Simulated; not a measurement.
# ZnS: from ε₂ to the dielectric constant ε∞

ZnS in the cubic space group F4̄3m, a = 5.404 Å. The run used PBE, for independent particles, on a mesh of 8 × 8 × 8 k-points, with Gaussian lines of 0.17 eV full width.

By the Kramers–Kronig relation, ε₂ at all energies fixes ε₁ at zero, which with the ions held still is ε∞.

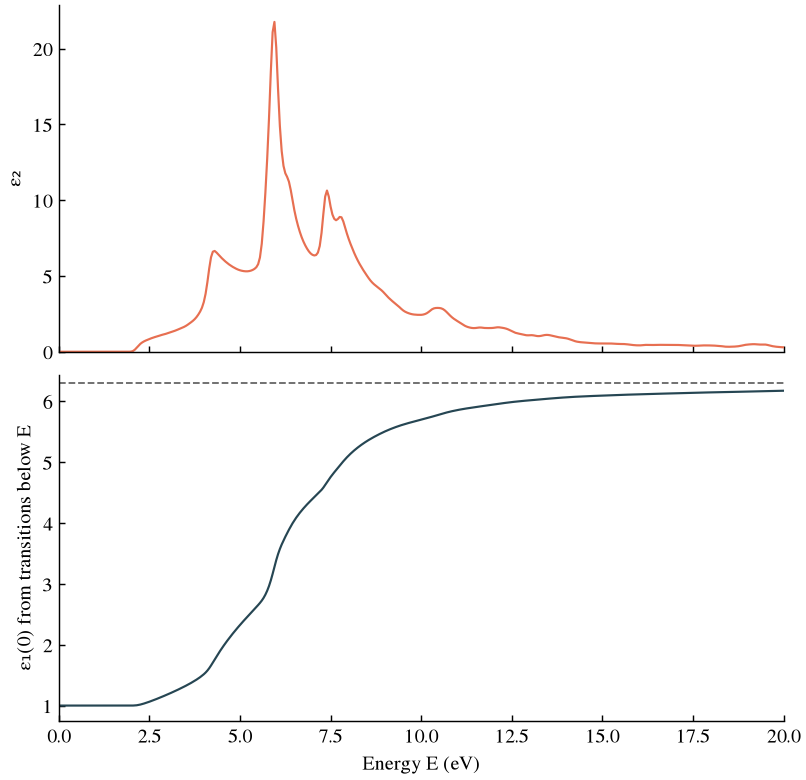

The lower curve adds up the transitions by ε₁(0) = 1 + (2/π) ∫ ε₂(E)/E dE, from zero to the energy on the axis. The dashed line marks where the run's own curve of ε₁ starts, 6.30. Half of what exceeds 1 is reached at 6.2 eV; transitions above 8 eV add 1.19. The integral ends at 6.18, so a small part comes from transitions beyond the plot. Weighted with E instead of 1/E, the same integral counts electrons: up to 20 eV it comes to 7.5 electrons for each ZnS.

Local fields, left out here, as a rule lower ε∞. The attraction between electron and hole is left out; it would move strength to lower energies. Since PBE tends to underestimate gaps, a measured ε∞ is probably lower.

Unless a measurement is named, the values are calculated.

The run (SCF and optical response, PBE, ZnS, 2 atoms, k-mesh 7×7×7, cutoff 420 eV, dense mesh 8×8×8) took 4.1 s on 4 threads of Arm Neoverse V2, shared host.
